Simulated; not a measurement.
Molecular dynamics, with input and output: Eu4Sb2O (part 1 of 6)

- system: Eu4Sb2O (disordered cell, 14 atoms in the cell)
- method: DFT PBEsol, scalar-relativistic, plane waves, PAW, spin-polarised

The structure derives from a Materials Project entry. It belongs to a series of runs on one base structure; here: quench, thermostat set-point from 2805 to 300 K. Figures and captions count atoms from 1; the log counts them from 0 in places.

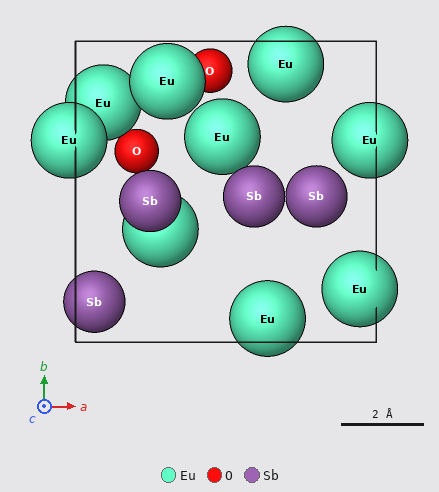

Fig. 1: The structure as given in the input (spheres-only view of the cell of the calculation, along the c axis). An atom can appear more than once, as a periodic image.

The input:
```yaml
crystal:
  lattice:
    - [7.405951783, 0.0, 0.0]
    - [0.0, 7.405951783, 0.0]
    - [0.0, 0.0, 7.405951783]
  atoms:
    - { symbol: Eu, position: [0.0922336623, 0.7959408747, 0.3158091315], spin: 7.275 }
    - { symbol: Eu, position: [0.6381902012, 0.0783261519, 0.4808200846], spin: 7.275 }
    - { symbol: Eu, position: [0.4882860031, 0.6828417578, 0.4910102744], spin: 7.275 }
    - { symbol: Eu, position: [0.9784883653, 0.6707496101, 0.8784959193], spin: 7.275 }
    - { symbol: Eu, position: [0.2820985289, 0.3755110156, 0.2121928357], spin: 7.275 }
    - { symbol: Eu, position: [0.6991177647, 0.9240434017, 0.0678150127], spin: 7.275 }
    - { symbol: Eu, position: [0.3054474286, 0.8667977347, 0.9627904466], spin: 7.275 }
    - { symbol: Eu, position: [0.9448617864, 0.1766994845, 0.904879965], spin: 7.275 }
    - { symbol: O, position: [0.2032857219, 0.634718564, 0.1048905899] }
    - { symbol: O, position: [0.4478333396, 0.9022579586, 0.2776970841] }
    - { symbol: Sb, position: [0.2483964479, 0.4688910295, 0.7451543748] }
    - { symbol: Sb, position: [0.5934885879, 0.4839350663, 0.9062784185] }
    - { symbol: Sb, position: [0.8006279432, 0.4842636155, 0.5574392604] }
    - { symbol: Sb, position: [0.0625294071, 0.1340919593, 0.4470943882] }
basis:
  ecutwfc: 420
kpoints:
  mp_grid: { grid: [1, 1, 1] }
hamiltonian:
  xc: pbesol
scf:
  occupations: { method: gaussian, width: 0.1 }
  lower_state_search: "off"
  convergence: { dr2_threshold: 1.0e-06 }
output:
  forces: true
  stress: true
  eigenvalues: true
  populations: true
magnetization:
  spin_polarized: true
md:
  timestep: 2.0
  n_steps: 154
  ensemble: nvt_langevin
  friction: 0.04
  temperature: 2805
  initial_velocities: maxwell_boltzmann
  seed: 818783
  temperature_schedule: [{ n_steps: 154, end_temperature: 300 }]
```

Run on 8 threads of Arm Neoverse V1, 24 GiB of memory available, shared host.

Run as:
```bash
dft run input.yaml --threads 8 --pin off --max-ram 14336MiB --backend cpu --events-out ev --progress --plain --runs-dir out
```

What the program printed:
```
Warning: md: disabling space-group detection — thermal motion breaks the input geometry's symmetry, so no spatial operation reduces the k-mesh or symmetrises the density; time reversal is kept, so that k and −k are solved as one point where they differ and the mesh holds both, and exact exchange and, on two spinor components, a DFT+U term hold to it where the run has them: on two components no moment then forms, and a state that bears one, which a typed moment (crystal.atoms[].spin; refused beside efield: under a hybrid functional) reaches, can lie lower, under hf by electronvolts; crystal.symmetry.detect: false (a key that needs symmetry detection or time reversal refuses this as the deck is read) with time_reversal: false beside it drops time reversal too
Warning: scf.convergence.dr2_threshold = 1e-6 eV is looser than this run's default, which is 1e-7 eV or tighter. The error in the forces grows as the threshold's square root, so leave the key out unless less accurate forces are enough
Warning: output.stress: scf.convergence.dr2_threshold = 1e-6 eV is looser than the 1.4e-9 eV advised for a printed stress (1e-10 eV for each atom of the cell: 14). What an SCF threshold leaves in a stress goes as its square root, and in the free energy as the threshold itself, and one threshold admits the most on a small cell: of the crystals measured, under no hybrid functional and no lock of the moments, on runs that ended without the residual-converged pass, on stresses that held no estimate of that error, the worst erred by over 100 MPa in a component at 1e-7 eV an atom and by under 5 at 1e-10. Set scf.convergence.dr2_threshold to 1.4e-9 eV or tighter. The threshold is an SCF's pass mark: one that does not reach it within its budget of iterations ends unconverged, or closes short of it on a stop that the run arms, and scf.convergence.dr2_threshold's page says what that costs each kind of run
Eu: projections on atomic orbitals take those of the free atom [Kr 4d10] 4f7 5s2 5p6 5d0 6s2, of charge +0.00 (hamiltonian.pseudopotentials.projection_atoms); the dataset's partial waves leave at most 1.0e-3 of an orbital's norm unspanned inside its sphere
Engine: dft, aarch64-unknown-linux-gnu
Pseudopotentials: kind: paw
Pseudopotential: Eu, paw, valence charge 17, recommended cutoff 420 eV (normal), Eu.paw
Pseudopotential: O, paw, valence charge 6, recommended cutoff 420 eV (normal), O.paw
Pseudopotential: Sb, paw, valence charge 15, recommended cutoff 420 eV (normal), Sb.paw
Functional definition: PBEsol
  exchange = pbesol_x
  correlation = pbesol_c
Crystal: 14 atoms, lattice volume = 406.203 Å³
Basis set: ecut = 420 eV, 8025 PW (Γ), exchange–correlation on 100×100×100 points (8 copies of the dense FFT grid, shifted against one another)
Bands: 160, of which v1, the nominal top of the filled ones, is band 104 counted from 1 (103 counted from 0)
Symmetry: 1 space group operations
k-points: 1
Non-local potential: Eu, projectors of the file, l = 0: 3, l = 1: 2, l = 2: 2, l = 3: 3
Non-local potential: O, projectors of the file, l = 0: 2, l = 1: 2, l = 2: 1
Non-local potential: Sb, projectors of the file, l = 0: 2, l = 1: 2, l = 2: 2, l = 3: 2
PAW form: soft (Blöchl's): semilocal exchange-correlation on the pseudo side does not see the compensation charge
PAW frozen core: Eu, regenerated for the run's functional, and the local potential with it (the file was generated under x = pbe(κ = 0.804, μ = 0.2195149727645171), c = pbe(β = 0.06672455060314922))
PAW frozen core: O, regenerated for the run's functional, and the local potential with it (the file was generated under x = pbe(κ = 0.804, μ = 0.2195149727645171), c = pbe(β = 0.06672455060314922))
PAW frozen core: Sb, regenerated for the run's functional, and the local potential with it (the file was generated under x = pbe(κ = 0.804, μ = 0.2195149727645171), c = pbe(β = 0.06672455060314922))
PAW one-centre angular grid: Eu, 590 points (default); XC on 64 Gauss nodes
PAW one-centre angular grid: O, 110 points (default); XC on 64 Gauss nodes
PAW one-centre angular grid: Sb, 590 points (default); XC on 64 Gauss nodes
Initial density: superposition of atomic densities (chi_scale 0.1, normalization cell, long waves kept (reshape's long-wave potential 0.82 eV rms))
Starting moments: Σ|m| = 58.2 μB on 8 of 14 sites
Initial wavefunctions: pseudopotential atomic-orbital guess
Functional: x = pbesol(κ = 0.804, μ = 0.12345679012345678), c = pbesol(β = 0.046)
SCF iter   1: F=—  HF=-96064.489241 eV  |F-HF|=—  |Δ(HF+E_count)|=         —  Δρ=2.36e-1 (↑2.36e-1 ↓2.10e-1)  dr2=9.03e1  dr2_m=1.78e2  M=56.336 μB ∫|m|=57.843 μB  β_m=0.30  ethr=3.10e-3  ⟨swp⟩=6.0  Hψ=1287  notcnv=0
preconditioner: auto → Kerker (q_TF=auto, 2.440 Å⁻¹)  [metal: Δε(μ)=0.082 eV  Ē_g=10.383 eV  σ=0.100 eV  W_gap=0.43  n_scr=92 (ndim 8)  ℏωp=22.6 eV  f_vac=0.002  D(μ)=26.36/eV (n_scr^D=256)]
spin=Collinear: Kerker preconditioning applied to the charge; magnetization (m = ρ↑ − ρ↓) channel mixes plain (no charge-response kernel on spin).
SCF iter   2: F=—  HF=-96084.152584 eV  |F-HF|=—  |Δ(HF+E_count)|=    1.97e1  Δρ=3.08e-1 (↑2.57e-1 ↓3.08e-1)  dr2=1.02e3  dr2_m=1.10e2  M=44.266 μB ∫|m|=45.439 μB  β_m=0.30  ethr=3.10e-3  ⟨swp⟩=4.5  Hψ=940  notcnv=0  defer=41
SCF iter   3: F=—  HF=-96085.088537 eV  |F-HF|=—  |Δ(HF+E_count)|=   9.36e-1  Δρ=2.78e-1 (↑2.55e-1 ↓2.78e-1)  dr2=1.07e3  dr2_m=7.14e1  M=45.164 μB ∫|m|=46.033 μB  β_m=0.30  ethr=3.10e-3  ⟨swp⟩=6.0  Hψ=857  notcnv=0  defer=36
SCF iter   4: F=—  HF=-96093.067644 eV  |F-HF|=—  |Δ(HF+E_count)|=    7.98e0  Δρ=2.84e-1 (↑2.84e-1 ↓1.69e-1)  dr2=9.57e2  dr2_m=3.80e1  M=48.576 μB ∫|m|=49.212 μB  β_m=0.30  ethr=3.10e-3  ⟨swp⟩=5.5  Hψ=752  notcnv=0  defer=45
SCF iter   5: F=—  HF=-96083.119440 eV  |F-HF|=—  |Δ(HF+E_count)|=    9.95e0  Δρ=3.53e-1 (↑3.53e-1 ↓2.21e-1)  dr2=1.03e3  dr2_m=1.31e2  M=44.465 μB ∫|m|=45.138 μB  β_m=0.30  ethr=3.10e-3  ⟨swp⟩=5.0  Hψ=839  notcnv=0  defer=44
SCF iter   6: F=—  HF=-96068.639242 eV  |F-HF|=—  |Δ(HF+E_count)|=    1.45e1  Δρ=1.81e-1 (↑1.81e-1 ↓1.58e-1)  dr2=1.08e1  dr2_m=1.05e2  M=57.924 μB ∫|m|=58.568 μB  β_m=1.00  ethr=3.10e-3  ⟨swp⟩=3.5  Hψ=743  notcnv=0  defer=50
SCF iter   7: F=—  HF=-96051.866702 eV  |F-HF|=—  |Δ(HF+E_count)|=    1.68e1  Δρ=4.83e-2 (↑4.83e-2 ↓1.43e-2)  dr2=7.97e0  dr2_m=3.21e0  M=58.049 μB ∫|m|=58.786 μB  β_m=0.30  ethr=3.10e-3  ⟨swp⟩=4.0  Hψ=804  notcnv=0  defer=40
SCF iter   8: F=—  HF=-96065.302816 eV  |F-HF|=—  |Δ(HF+E_count)|=    1.34e1  Δρ=1.68e-1 (↑1.68e-1 ↓7.45e-3)  dr2=1.49e2  dr2_m=2.58e1  M=56.155 μB ∫|m|=56.846 μB  β_m=0.30  ethr=3.10e-3  ⟨swp⟩=4.0  Hψ=810  notcnv=0  defer=38
SCF iter   9: F=—  HF=-96071.034772 eV  |F-HF|=—  |Δ(HF+E_count)|=    5.73e0  Δρ=5.44e-2 (↑5.44e-2 ↓2.20e-2)  dr2=8.57e0  dr2_m=4.65e0  M=58.357 μB ∫|m|=59.105 μB  β_m=0.30  ethr=3.10e-3  ⟨swp⟩=4.0  Hψ=789  notcnv=0  defer=39
SCF iter  10: F=—  HF=-96073.569120 eV  |F-HF|=—  |Δ(HF+E_count)|=    2.53e0  Δρ=4.13e-2 (↑4.13e-2 ↓1.57e-2)  dr2=6.91e0  dr2_m=2.36e0  M=58.053 μB ∫|m|=58.761 μB  β_m=0.30  ethr=3.10e-3  ⟨swp⟩=3.5  Hψ=722  notcnv=0  defer=46
SCF iter  11: F=—  HF=-96074.776681 eV  |F-HF|=—  |Δ(HF+E_count)|=    1.21e0  Δρ=3.64e-2 (↑3.64e-2 ↓1.14e-2)  dr2=5.52e0  dr2_m=1.66e0  M=58.151 μB ∫|m|=58.898 μB  β_m=0.30  ethr=3.10e-3  ⟨swp⟩=3.5  Hψ=618  notcnv=0  defer=43
Mixer restart at iter 11: flushing history
spin-set hold released at iteration 11 (site moments contracting): the magnetisation degrees of freedom join the quasi-Newton model from the next iteration; the mixer history was flushed
SCF iter  12: F=—  HF=-96074.372245 eV  |F-HF|=—  |Δ(HF+E_count)|=   4.04e-1  Δρ=1.54e-2 (↑1.54e-2 ↓7.99e-3)  dr2=1.16e0  dr2_m=3.65e-1  M=58.058 μB ∫|m|=58.810 μB  β_m=0.34  ethr=2.65e-3  ⟨swp⟩=5.0  Hψ=756  notcnv=0  defer=46
SCF iter  13: F=—  HF=-96074.513335 eV  |F-HF|=—  |Δ(HF+E_count)|=   1.41e-1  Δρ=2.09e-2 (↑2.09e-2 ↓5.43e-3)  dr2=1.88e0  dr2_m=5.11e-1  M=58.018 μB ∫|m|=58.758 μB  β_m=0.32  ethr=5.60e-4  ⟨swp⟩=3.5  Hψ=720  notcnv=0  defer=46
SCF iter  14: F=—  HF=-96074.456948 eV  |F-HF|=—  |Δ(HF+E_count)|=   5.64e-2  Δρ=7.60e-3 (↑7.60e-3 ↓3.46e-3)  dr2=3.11e-1  dr2_m=8.00e-2  M=58.069 μB ∫|m|=58.851 μB  β_m=0.36  ethr=5.60e-4  ⟨swp⟩=4.5  Hψ=690  notcnv=0  defer=44
SCF iter  15: F=—  HF=-96074.491986 eV  |F-HF|=—  |Δ(HF+E_count)|=   3.50e-2  Δρ=8.92e-3 (↑8.92e-3 ↓1.46e-3)  dr2=3.66e-1  dr2_m=7.65e-2  M=58.019 μB ∫|m|=58.779 μB  β_m=0.27  ethr=1.50e-4  ⟨swp⟩=5.5  Hψ=734  notcnv=0  defer=42
SCF iter  16: F=—  HF=-96074.468112 eV  |F-HF|=—  |Δ(HF+E_count)|=   2.39e-2  Δρ=2.95e-3 (↑2.95e-3 ↓1.08e-3)  dr2=4.68e-2  dr2_m=1.08e-2  M=58.034 μB ∫|m|=58.819 μB  β_m=0.46  ethr=1.50e-4  ⟨swp⟩=3.5  Hψ=627  notcnv=0  defer=43
SCF iter  17: F=—  HF=-96074.475521 eV  |F-HF|=—  |Δ(HF+E_count)|=   7.41e-3  Δρ=3.37e-3 (↑3.37e-3 ↓7.08e-4)  dr2=5.97e-2  dr2_m=1.14e-2  M=58.037 μB ∫|m|=58.829 μB  β_m=0.42  ethr=2.25e-5  ⟨swp⟩=4.0  Hψ=432  notcnv=0  defer=43
SCF iter  18: F=—  HF=-96074.480193 eV  |F-HF|=—  |Δ(HF+E_count)|=   4.67e-3  Δρ=4.43e-3 (↑4.43e-3 ↓4.60e-4)  dr2=7.96e-2  dr2_m=2.06e-2  M=58.055 μB ∫|m|=58.861 μB  β_m=0.35  ethr=2.25e-5  ⟨swp⟩=2.0  Hψ=441  notcnv=0  defer=42
SCF iter  19: F=—  HF=-96074.474470 eV  |F-HF|=—  |Δ(HF+E_count)|=   5.72e-3  Δρ=1.07e-3 (↑1.07e-3 ↓3.49e-4)  dr2=9.99e-3  dr2_m=1.09e-3  M=58.041 μB ∫|m|=58.848 μB  β_m=0.34  ethr=2.25e-5  ⟨swp⟩=4.5  Hψ=446  notcnv=0  defer=43
SCF iter  20: F=—  HF=-96074.474171 eV  |F-HF|=—  |Δ(HF+E_count)|=   2.99e-4  Δρ=6.06e-4 (↑6.06e-4 ↓2.96e-4)  dr2=3.89e-3  dr2_m=3.88e-4  M=58.039 μB ∫|m|=58.846 μB  β_m=0.38  ethr=4.80e-6  ⟨swp⟩=2.0  Hψ=360  notcnv=0  defer=43
SCF iter  21: F=—  HF=-96074.474156 eV  |F-HF|=—  |Δ(HF+E_count)|=   1.45e-5  Δρ=7.58e-4 (↑7.58e-4 ↓2.19e-4)  dr2=3.23e-3  dr2_m=6.97e-4  M=58.045 μB ∫|m|=58.856 μB  β_m=0.68  ethr=1.87e-6  ⟨swp⟩=1.5  Hψ=332  notcnv=0  defer=43
SCF iter  22: F=—  HF=-96074.475357 eV  |F-HF|=—  |Δ(HF+E_count)|=   1.20e-3  Δρ=1.81e-3 (↑1.81e-3 ↓1.07e-4)  dr2=1.53e-2  dr2_m=3.08e-3  M=58.043 μB ∫|m|=58.856 μB  β_m=0.43  ethr=1.55e-6  ⟨swp⟩=3.0  Hψ=512  notcnv=0  defer=43  recentre
SCF iter  23: F=—  HF=-96074.474303 eV  |F-HF|=—  |Δ(HF+E_count)|=   1.05e-3  Δρ=3.29e-4 (↑3.29e-4 ↓9.64e-5)  dr2=1.02e-3  dr2_m=8.39e-5  M=58.046 μB ∫|m|=58.860 μB  β_m=0.43  ethr=1.55e-6  ⟨swp⟩=3.0  Hψ=441  notcnv=0  defer=43
SCF iter  24: F=—  HF=-96074.474309 eV  |F-HF|=—  |Δ(HF+E_count)|=   5.61e-6  Δρ=4.50e-4 (↑4.50e-4 ↓5.63e-5)  dr2=1.07e-3  dr2_m=1.84e-4  M=58.046 μB ∫|m|=58.862 μB  β_m=0.32  ethr=4.91e-7  ⟨swp⟩=2.0  Hψ=388  notcnv=0  defer=43
SCF iter  25: F=—  HF=-96074.474233 eV  |F-HF|=—  |Δ(HF+E_count)|=   7.65e-5  Δρ=1.85e-4 (↑1.85e-4 ↓5.80e-5)  dr2=2.04e-4  dr2_m=3.87e-5  M=58.045 μB ∫|m|=58.861 μB  β_m=0.28  ethr=4.91e-7  ⟨swp⟩=1.5  Hψ=330  notcnv=0  defer=43
SCF iter  26: F=—  HF=-96074.474227 eV  |F-HF|=—  |Δ(HF+E_count)|=   5.97e-6  Δρ=1.63e-4 (↑1.63e-4 ↓4.28e-5)  dr2=1.35e-4  dr2_m=3.10e-5  M=58.045 μB ∫|m|=58.860 μB  β_m=0.25  ethr=9.80e-8  ⟨swp⟩=1.5  Hψ=332  notcnv=0  defer=43
SCF iter  27: F=—  HF=-96074.474229 eV  |F-HF|=—  |Δ(HF+E_count)|=   2.67e-6  Δρ=6.34e-5 (↑6.34e-5 ↓1.94e-5)  dr2=3.32e-5  dr2_m=3.07e-6  M=58.045 μB ∫|m|=58.860 μB  β_m=0.28  ethr=6.48e-8  ⟨swp⟩=2.0  Hψ=346  notcnv=0  defer=43
SCF iter  28: F=—  HF=-96074.474228 eV  |F-HF|=—  |Δ(HF+E_count)|=   1.58e-6  Δρ=5.22e-5 (↑5.22e-5 ↓1.48e-5)  dr2=1.97e-5  dr2_m=2.39e-6  M=58.045 μB ∫|m|=58.861 μB  β_m=0.23  ethr=1.60e-8  ⟨swp⟩=1.5  Hψ=333  notcnv=0  defer=43
SCF iter  29: F=—  HF=-96074.474227 eV  |F-HF|=—  |Δ(HF+E_count)|=   4.95e-7  Δρ=1.88e-5 (↑1.88e-5 ↓1.40e-5)  dr2=7.31e-6  dr2_m=3.26e-7  M=58.045 μB ∫|m|=58.861 μB  β_m=0.33  ethr=9.47e-9  ⟨swp⟩=1.0  Hψ=277  notcnv=0  defer=43
SCF iter  30: F=—  HF=-96074.474227 eV  |F-HF|=—  |Δ(HF+E_count)|=   3.46e-7  Δρ=1.80e-5 (↑1.80e-5 ↓1.14e-5)  dr2=5.62e-6  dr2_m=2.91e-7  M=58.045 μB ∫|m|=58.861 μB  β_m=0.39  ethr=3.52e-9  ⟨swp⟩=1.0  Hψ=277  notcnv=0  defer=43
SCF iter  31: F=—  HF=-96074.474228 eV  |F-HF|=—  |Δ(HF+E_count)|=   4.20e-7  Δρ=2.45e-5 (↑2.45e-5 ↓9.21e-6)  dr2=5.44e-6  dr2_m=5.45e-7  M=58.045 μB ∫|m|=58.861 μB  β_m=0.36  ethr=2.70e-9  ⟨swp⟩=1.5  Hψ=335  notcnv=0  defer=43
SCF iter  32: F=—  HF=-96074.474228 eV  |F-HF|=—  |Δ(HF+E_count)|=   2.76e-7  Δρ=1.68e-5 (↑1.68e-5 ↓5.87e-6)  dr2=2.33e-6  dr2_m=2.60e-7  M=58.045 μB ∫|m|=58.860 μB  β_m=0.29  ethr=2.61e-9  ⟨swp⟩=2.0  Hψ=344  notcnv=0  defer=43
SCF iter  33: F=-96074.474228 eV  HF=-96074.474228 eV  |F-HF|=2.79e-7  |Δ(HF+E_count)|=   4.15e-8  Δρ=5.95e-6 (↑5.95e-6 ↓4.16e-6)  dr2=7.00e-7  dr2_m=4.51e-8  M=58.045 μB ∫|m|=58.860 μB  ethr=4.81e-10  ⟨swp⟩=13.0  Hψ=1662  notcnv=0
SCF 1 converged in 33 iterations: F = -96074.474228 eV  dr2 = 7.00e-7
  greatest PAW one-centre occupation: 1.001 electrons in one spin orbital (limit 2), on the Eu atom at site 5 (counted from 0), in its partial waves of l = 0
md step     0: t =     0.00 fs  T =  2604.6 K (target 2805.0 K)  F+E_penalty+E_count = -96074.47422794 eV  E_kin = 4.713466 eV  P_inst = 5.6067 GPa  (33 SCF iters)
Initial density: handed on by an earlier stage of this run
Starting moments: Σ|m| = 58.2 μB on 8 of 14 sites; this step starts from the density that it was given
Initial wavefunctions: those handed on with the density
iter 1 solved again at ethr=2.18e-5 eV; its pass at ethr=3.10e-3 eV (dr2=4.54e-2 eV) is discarded
```

Timing: the PBEsol dynamics run behind this (14 atoms in its input) needed 8.7 min of wall time on 8 threads of Arm Neoverse V1. The machine was shared with other jobs. The program was a development build.
